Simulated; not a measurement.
# BeNa+ (triplet): PBE, r2SCAN, PBE0, B3LYP, wB97M-V, B2PLYP, RPA-PBE over vertical gaps between states, cc-pVQZ

Aim: run BeNa+ (triplet) with these functionals over vertical gaps between states, and hold them against the top wave-function level at the same points.

Method: cc-pVQZ, all electrons in the functionals, frozen cores in the correlation of double hybrids and RPA; program: unnamed code, Gaussian basis.

The runs, in order: PBE, r2SCAN, PBE0, B3LYP, wB97M-V, B2PLYP, RPA-PBE, at charge 1, triplet; charge 1, singlet.

13 further runs of the same task are left out: 2 for a known fault of the program, 3 that didn't finish, 8 set aside as unsound or not needed. Runs told in other sessions of the task aren't counted.

### 1 The system

The geometry is a PBE0/def2-TZVP stationary point (not a proven minimum).

2 atoms, charge 1, spin multiplicity 3.

Atoms are counted from 1 here; the program's logs count them from 0.

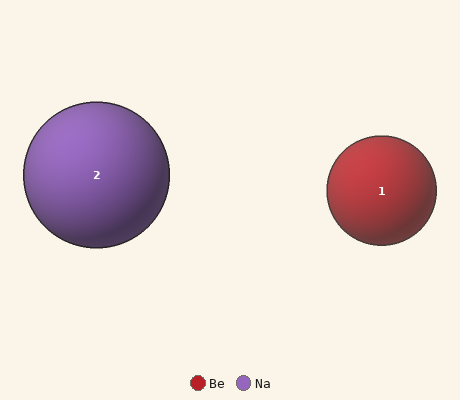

The geometry (beryllium red, sodium purple); atoms are numbered from 1 in the order of the file.

No dispersion term is added; wB97M-V holds VV10 nonlocal correlation. B3LYP takes the VWN-RPA correlation.

The geometry shown and the zero of energy belong to the point charge 1, triplet. The yardstick, UCCSD(T), and other wave-function levels (R restricted, U unrestricted, valence and pair active spaces) come from earlier runs.

### 2 PBE, charge 1, triplet

Contents of in.yaml:

```yaml
crystal:
  periodic: [false, false, false]
  atoms:
    - {symbol: Be, position_ang: [0.000000, 0.000000, 0.000000]}
    - {symbol: Na, position_ang: [0.000000, 0.000000, 3.357600]}
basis:
  gaussian: {orbitals: cc-pVQZ}
total_charge: 1
magnetization: {spin_polarized: true, initial_magnetization: 2}
hamiltonian: {xc: {name: PBE}}
output: {orbitals: {seedname: orbitals}}
```

Run with:

```bash
dft run in.yaml --threads 1 --pin off --events-out ev --progress --plain --max-ram 2393MiB
```

The program printed:

```text
Functional definition: PBE
  name "PBE"
  cite "Perdew, Burke & Ernzerhof, Phys. Rev. Lett. 77, 3865 (1996) doi:10.1103/PhysRevLett.77.3865"
  parent pbe
  parameter kappa = 0.804
  parameter beta = 0.06672455060314922
  exchange = pbe_x(kappa = kappa, mu = beta*pi^2/3)
  correlation = pbe_c(beta = beta)
456 factors; their error is unknown
mean field evaluation 1: about -4803.7149 eV, gradient 4.3e0 eV
mean field evaluation 2: about -4803.5974 eV, gradient 4.3e0 eV
mean field evaluation 4: about -4804.0838 eV, gradient 7.0e-2 eV
mean field evaluation 8: about -4804.0603 eV, gradient 1.0e-3 eV
mean field evaluation 16: about -4803.3385 eV, gradient 2.2e0 eV
mean field evaluation 32: about -4803.9001 eV, gradient 1.5e0 eV
mean field -4804.06027155 eV, -176.5459586706 hartree, gradient 1.1e-5 eV, S^2 2.000011; 4 other end points of the search recorded, 0 dependent functions left out
reference -4804.06033238 eV, -176.5459609061 hartree; 8, 6 occupied and 106, 108 virtual orbitals, 456 factors
Total energy: -4804.06033238 eV, -176.5459609061 hartree
```

Wall time 6 s (1 thread of AMD EPYC 7B13, shared host).

From the report: ⟨S²⟩ of the determinant 2.000 (pure triplet: 2.00).

### 3 PBE, charge 1, singlet

Changes to in.yaml since step 2:

```diff
@@ -8,3 +8,3 @@
 total_charge: 1
-magnetization: {spin_polarized: true, initial_magnetization: 2}
+magnetization: {spin_polarized: true, initial_magnetization: 0}
 hamiltonian: {xc: {name: PBE}}
```

The command is unchanged.

The program printed:

```text
Functional definition: PBE
  name "PBE"
  cite "Perdew, Burke & Ernzerhof, Phys. Rev. Lett. 77, 3865 (1996) doi:10.1103/PhysRevLett.77.3865"
  parent pbe
  parameter kappa = 0.804
  parameter beta = 0.06672455060314922
  exchange = pbe_x(kappa = kappa, mu = beta*pi^2/3)
  correlation = pbe_c(beta = beta)
456 factors; their error is unknown
mean field evaluation 1: about -4805.6669 eV, gradient 5.1e0 eV
mean field evaluation 2: about -4805.9284 eV, gradient 2.5e0 eV
mean field evaluation 4: about -4806.0028 eV, gradient 2.9e-1 eV
mean field evaluation 8: about -4805.9808 eV, gradient 1.1e-3 eV
mean field evaluation 16: about -4805.0829 eV, gradient 3.8e0 eV
mean field -4805.98082343 eV, -176.6165376501 hartree, gradient 5.5e-6 eV, S^2 0.000000; 2 other end points of the search recorded, 0 dependent functions left out
reference -4805.98087371 eV, -176.6165394981 hartree; 7, 7 occupied and 107, 107 virtual orbitals, 456 factors
Total energy: -4805.98087371 eV, -176.6165394981 hartree
```

It took 2.5 s on 1 thread of AMD EPYC 7B13, shared host.

From the report: ⟨S²⟩ of the determinant 0.000 (pure singlet: 0.00).

From charge 1, triplet: -1.921 eV.

### 4 r2SCAN, charge 1, triplet

Contents of in.yaml:

```yaml
crystal:
  periodic: [false, false, false]
  atoms:
    - {symbol: Be, position_ang: [0.000000, 0.000000, 0.000000]}
    - {symbol: Na, position_ang: [0.000000, 0.000000, 3.357600]}
basis:
  gaussian: {orbitals: cc-pVQZ}
total_charge: 1
magnetization: {spin_polarized: true, initial_magnetization: 2}
hamiltonian: {xc: {name: r2SCAN}}
```

Launched as before.

The program printed:

```text
Functional definition: r2SCAN
  name "r2SCAN"
  cite "Furness, Kaplan, Ning, Perdew & Sun, J. Phys. Chem. Lett. 11, 8208 (2020) doi:10.1021/acs.jpclett.0c02405"
  cite "Furness, Kaplan, Ning, Perdew & Sun, J. Phys. Chem. Lett. 11, 9248 (2020) doi:10.1021/acs.jpclett.0c03077"
  parent r2scan
  parameter k0 = 0.174
  parameter k1 = 0.065
  parameter a1 = 4.9479
  exchange = r2scan_x(k0 = k0, k1 = k1, a1 = a1)
  correlation = r2scan_c
456 factors; their error is unknown
mean field evaluation 1: about -4806.9831 eV, gradient 3.5e0 eV
mean field evaluation 2: about -4807.1542 eV, gradient 1.5e0 eV
mean field evaluation 4: about -4807.1841 eV, gradient 2.1e-2 eV
mean field evaluation 8: about -4807.1616 eV, gradient 9.7e-4 eV
mean field evaluation 16: about -4806.5417 eV, gradient 3.8e-4 eV
mean field -4807.16164643 eV, -176.6599320949 hartree, gradient 1.8e-5 eV, S^2 2.000027; 4 other end points of the search recorded, 0 dependent functions left out
reference -4807.16167191 eV, -176.6599330313 hartree; 8, 6 occupied and 106, 108 virtual orbitals, 456 factors
Total energy: -4807.16167191 eV, -176.6599330313 hartree
```

Run time: 9 s. Hardware: 1 thread of AMD EPYC 7B13, shared host.

From the report: ⟨S²⟩ of the determinant 2.000 (pure triplet: 2.00).

### 5 r2SCAN, charge 1, singlet

Changes to in.yaml since step 4:

```diff
@@ -8,3 +8,4 @@
 total_charge: 1
-magnetization: {spin_polarized: true, initial_magnetization: 2}
+magnetization: {spin_polarized: true, initial_magnetization: 0}
 hamiltonian: {xc: {name: r2SCAN}}
+output: {forces: true}
```

The command is unchanged.

The program printed (excerpt; [...] marks lines left out):

```text
Functional definition: r2SCAN
  name "r2SCAN"
  cite "Furness, Kaplan, Ning, Perdew & Sun, J. Phys. Chem. Lett. 11, 8208 (2020) doi:10.1021/acs.jpclett.0c02405"
  cite "Furness, Kaplan, Ning, Perdew & Sun, J. Phys. Chem. Lett. 11, 9248 (2020) doi:10.1021/acs.jpclett.0c03077"
  parent r2scan
[...]
456 factors; their error is unknown
[...]
mean field -4808.93994177 eV, -176.7252832433 hartree, gradient 3.0e-6 eV, S^2 0.000000; 2 other end points of the search recorded, 0 dependent functions left out
[...]
reference -4808.93996421 eV, -176.7252840682 hartree; 7, 7 occupied and 107, 107 virtual orbitals, 456 factors
Total energy: -4808.93996421 eV, -176.7252840682 hartree
Atom 0 at     0.000000     0.000000     0.000000 Å, force    -0.000000     0.000000     0.204060 eV/Å
Atom 1 at     0.000000     0.000000     3.357600 Å, force     0.000000    -0.000000    -0.204060 eV/Å
Dipole moment:    -0.000000    -0.000000     0.255325 e Å
```

Run time: 10 s. Hardware: 1 thread of AMD EPYC 7B13, shared host.

From the report: ⟨S²⟩ of the determinant 0.000 (pure singlet: 0.00).

From charge 1, triplet: -1.778 eV.

### 6 PBE0, charge 1, triplet

Changes to in.yaml since step 5:

```diff
@@ -8,4 +8,4 @@
 total_charge: 1
-magnetization: {spin_polarized: true, initial_magnetization: 0}
-hamiltonian: {xc: {name: r2SCAN}}
-output: {forces: true}
+magnetization: {spin_polarized: true, initial_magnetization: 2}
+hamiltonian: {xc: {name: PBE0}}
+output: {orbitals: {seedname: orbitals}}
```

Launched as before.

The program printed:

```text
Functional definition: PBE0
  name "PBE0"
  cite "Adamo & Barone, J. Chem. Phys. 110, 6158 (1999) doi:10.1063/1.478522"
  cite "Perdew, Burke & Ernzerhof, Phys. Rev. Lett. 77, 3865 (1996) doi:10.1103/PhysRevLett.77.3865"
  parent pbe
  parameter a = 0.25
  parameter kappa = 0.804
  parameter beta = 0.06672455060314922
  exchange = (1 - a)*pbe_x(kappa = kappa, mu = beta*pi^2/3) + a*exact_x
  correlation = pbe_c(beta = beta)
456 factors; their error is unknown
mean field evaluation 1: about -4804.4987 eV, gradient 2.8e0 eV
mean field evaluation 2: about -4804.6029 eV, gradient 7.0e-1 eV
mean field evaluation 4: about -4804.6081 eV, gradient 1.3e-1 eV
mean field evaluation 8: about -4804.6656 eV, gradient 6.8e-4 eV
mean field evaluation 16: about -4804.6656 eV, gradient 7.8e-6 eV
mean field -4804.66562062 eV, -176.5682048383 hartree, gradient 7.8e-6 eV, S^2 2.000009; 1 other end points of the search recorded, 0 dependent functions left out
reference -4804.66566638 eV, -176.5682065203 hartree; 8, 6 occupied and 106, 108 virtual orbitals, 456 factors
Total energy: -4804.66566638 eV, -176.5682065203 hartree
```

Run time: 3.6 s. Hardware: 1 thread of AMD EPYC 7B13, shared host.

From the report: ⟨S²⟩ of the determinant 2.000 (pure triplet: 2.00).

### 7 PBE0, charge 1, singlet

Changes to in.yaml since step 6:

```diff
@@ -8,4 +8,4 @@
 total_charge: 1
-magnetization: {spin_polarized: true, initial_magnetization: 2}
+magnetization: {spin_polarized: true, initial_magnetization: 0}
 hamiltonian: {xc: {name: PBE0}}
-output: {orbitals: {seedname: orbitals}}
+output: {forces: true, orbitals: {seedname: orbitals}}
```

Launched as before.

The program printed (excerpt; [...] marks lines left out):

```text
Functional definition: PBE0
  name "PBE0"
  cite "Adamo & Barone, J. Chem. Phys. 110, 6158 (1999) doi:10.1063/1.478522"
  cite "Perdew, Burke & Ernzerhof, Phys. Rev. Lett. 77, 3865 (1996) doi:10.1103/PhysRevLett.77.3865"
  parent pbe
[...]
456 factors; their error is unknown
[...]
mean field -4806.60068985 eV, -176.6393173210 hartree, gradient 5.6e-6 eV, S^2 0.000000; 2 other end points of the search recorded, 0 dependent functions left out
[...]
reference -4806.60072423 eV, -176.6393185846 hartree; 7, 7 occupied and 107, 107 virtual orbitals, 456 factors
Total energy: -4806.60072423 eV, -176.6393185846 hartree
Atom 0 at     0.000000     0.000000     0.000000 Å, force    -0.000000     0.000000     0.232258 eV/Å
Atom 1 at     0.000000     0.000000     3.357600 Å, force     0.000000    -0.000000    -0.232258 eV/Å
Dipole moment:    -0.000000    -0.000000     0.240936 e Å
```

Run time: 3.8 s. Hardware: 1 thread of AMD EPYC 7B13, shared host.

From the report: ⟨S²⟩ of the determinant 0.000 (pure singlet: 0.00).

From charge 1, triplet: -1.935 eV.

### 8 B3LYP, charge 1, triplet

Contents of in.yaml:

```yaml
crystal:
  periodic: [false, false, false]
  atoms:
    - {symbol: Be, position_ang: [0.000000, 0.000000, 0.000000]}
    - {symbol: Na, position_ang: [0.000000, 0.000000, 3.357600]}
basis:
  gaussian: {orbitals: cc-pVQZ}
total_charge: 1
magnetization: {spin_polarized: true, initial_magnetization: 2}
hamiltonian: {xc: {name: B3LYP}}
```

Launched as before.

The program printed:

```text
Functional definition: B3LYP
  name "B3LYP"
  cite "Stephens, Devlin, Chabalowski & Frisch, J. Phys. Chem. 98, 11623 (1994) doi:10.1021/j100096a001"
  cite "Becke, Phys. Rev. A 38, 3098 (1988) doi:10.1103/PhysRevA.38.3098"
  cite "Lee, Yang & Parr, Phys. Rev. B 37, 785 (1988) doi:10.1103/PhysRevB.37.785"
  cite "Vosko, Wilk & Nusair, Can. J. Phys. 58, 1200 (1980) doi:10.1139/p80-159"
  parameter a0 = 0.2
  parameter ax = 0.72
  parameter ac = 0.81
  exchange = (1 - a0 - ax)*slater_x + ax*b88_x + a0*exact_x
  correlation = (1 - ac)*vwn_rpa_c + ac*lyp_c
456 factors; their error is unknown
mean field evaluation 1: about -4808.3588 eV, gradient 3.3e0 eV
mean field evaluation 2: about -4808.4979 eV, gradient 1.2e0 eV
mean field evaluation 4: about -4808.5192 eV, gradient 2.7e-2 eV
mean field evaluation 8: about -4808.5602 eV, gradient 6.7e-4 eV
mean field -4808.56016025 eV, -176.7113265299 hartree, gradient 7.0e-6 eV, S^2 2.000009; 1 other end points of the search recorded, 0 dependent functions left out
reference -4808.56042624 eV, -176.7113363052 hartree; 8, 6 occupied and 106, 108 virtual orbitals, 456 factors
Total energy: -4808.56042624 eV, -176.7113363052 hartree
```

Wall time 2.9 s (1 thread of AMD EPYC 7B13, shared host).

From the report: ⟨S²⟩ of the determinant 2.000 (pure triplet: 2.00).

[end of part 1 of 2]
